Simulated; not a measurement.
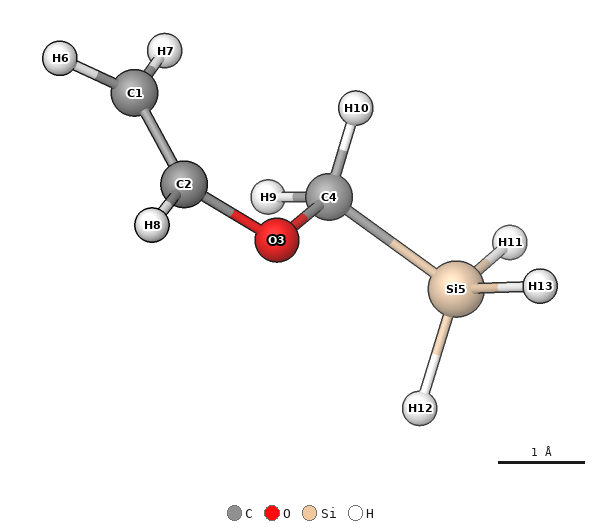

**Figure 1.** The structure (ball-and-stick view, seen at a tilt; atoms are numbered from 1 in the order of the input).

**Single-point calculation, with input and output: C₃H₈OSi**

The run: single-point calculation of C₃H₈OSi, multiplicity 3. Method and program: UKS r2SCAN/pcseg-2.

Some settings of this run were made unusual or wrong on purpose. The geometry comes from this level: PBE0-D4/def2-TZVP.

Input
```yaml
crystal:
  periodic: [false, false, false]
  atoms:
    - {symbol: C, position_ang: [-1.840162, 1.478095, 0.044917]}
    - {symbol: C, position_ang: [-1.740342, 0.188344, 0.348405]}
    - {symbol: O, position_ang: [-0.643983, -0.593086, 0.296039]}
    - {symbol: C, position_ang: [0.557737, 0.021603, -0.133209]}
    - {symbol: Si, position_ang: [1.931990, -1.273006, -0.114738]}
    - {symbol: H, position_ang: [-2.802510, 1.960415, 0.142619]}
    - {symbol: H, position_ang: [-1.007803, 2.077529, -0.296710]}
    - {symbol: H, position_ang: [-2.592831, -0.389611, 0.689148]}
    - {symbol: H, position_ang: [0.435724, 0.435317, -1.143605]}
    - {symbol: H, position_ang: [0.814676, 0.860870, 0.527547]}
    - {symbol: H, position_ang: [3.184483, -0.611118, -0.567895]}
    - {symbol: H, position_ang: [1.601237, -2.388220, -1.037192]}
    - {symbol: H, position_ang: [2.122284, -1.801833, 1.259373]}
basis:
  gaussian: {orbitals: pcseg-2, final_grid: {core_spheres: 1, valence_spheres: 1, degree: 1}}
magnetization: {spin_polarized: true, initial_magnetization: 2}
hamiltonian: {xc: {name: r2SCAN}}
```

Machine: 4 threads of Arm Neoverse V2, 23 GiB of memory available, shared host.

Command:
```bash
dft run in.yaml --threads 4 --pin off --events-out ev --progress --plain --max-ram 10444MiB
```

What the program printed
```
Functional definition: r2SCAN
  name "r2SCAN"
  cite "Furness, Kaplan, Ning, Perdew & Sun, J. Phys. Chem. Lett. 11, 8208 (2020) doi:10.1021/acs.jpclett.0c02405"
  cite "Furness, Kaplan, Ning, Perdew & Sun, J. Phys. Chem. Lett. 11, 9248 (2020) doi:10.1021/acs.jpclett.0c03077"
  parent r2scan
  parameter k0 = 0.174
  parameter k1 = 0.065
  parameter a1 = 4.9479
  exchange = r2scan_x(k0 = k0, k1 = k1, a1 = a1)
  correlation = r2scan_c
1308 factors; their error is unknown
mean field evaluation 1: about -13148.7785 eV, gradient 4.6e1 eV
mean field evaluation 2: about -13131.6658 eV, gradient 6.5e1 eV
mean field evaluation 4: about -13158.7909 eV, gradient 1.0e1 eV
mean field evaluation 8: about -13159.2407 eV, gradient 2.7e-1 eV
mean field evaluation 16: about -13503.3386 eV, gradient 4.3e1 eV
mean field evaluation 32: about -13621.3161 eV, gradient 1.4e1 eV
mean field evaluation 64: about -13609.4866 eV, gradient 1.6e1 eV
mean field evaluation 96: about -13622.3920 eV, gradient 1.1e1 eV
mean field evaluation 128: about -13622.8142 eV, gradient 3.1e1 eV
mean field evaluation 160: about -13628.1871 eV, gradient 5.1e-2 eV
mean field evaluation 192: about -13615.2854 eV, gradient 4.1e1 eV
a density is far from that of the atoms, so the factors are made again for it
2504 factors; integrals over basis functions are off by at most 1.8e-4 eV
mean field evaluation 224: about -13617.7255 eV, gradient 3.7e1 eV
mean field -13633.68083833 eV, -501.0285295678 hartree, gradient 1.9e-5 eV, S^2 7.736761; 0 other end points of the search recorded, 0 dependent functions left out
reference -13633.68094111 eV, -501.0285333450 hartree; 25, 23 occupied and 241, 243 virtual orbitals, 2504 factors
Total energy: -13633.68094111 eV, -501.0285333450 hartree
```

Outcome

| quantity | value |
| --- | --- |
| outcome | converged |
| total energy | −13633.6809 eV |
| ⟨S²⟩ | 7.737 |
| SCF solution under orbital rotations | stable |
| wall time | 76 s (CPU time 3.7 min) |
| peak memory | 1 GiB |

What went wrong

The input was spoiled on purpose: grid. The program still converged; that alone doesn't make its numbers results for the intended system. ⟨S²⟩ is 7.74 against 2.00 for a pure state: the solution is spin-contaminated.
